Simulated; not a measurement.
# Quasi-harmonic free energies of Sc

Sc in the hexagonal space group P6₃/mmc. Phonons at six volumes (PBEsol) give the vibrational free energy that is added to the static energy. Triangles mark the minima; the curves are shifted so that they don't overlap.

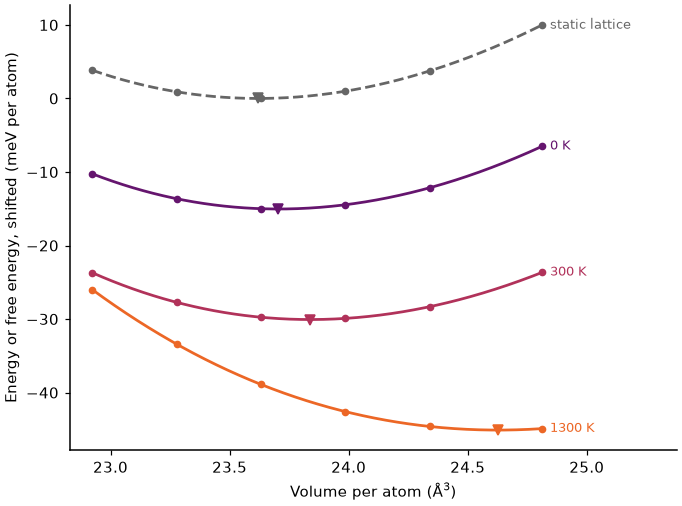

Zero-point vibrations alone move the best volume from 23.62 to 23.70 Å³ per atom, by 0.36 %. At 1300 K the minimum lies at 24.63 Å³, 3.9 % above that at 0 K. Where phonons soften on expansion, a larger volume gains entropy, and with temperature that outweighs the elastic cost.

Values given without a source come from calculations.

Cost of the run (DFPT phonons, PBEsol, Sc, 2 atoms, k-mesh 15×15×8, cutoff 420 eV, q-mesh 3×3×2): 60 s of wall time on 8 threads of Arm Neoverse V1, shared host.
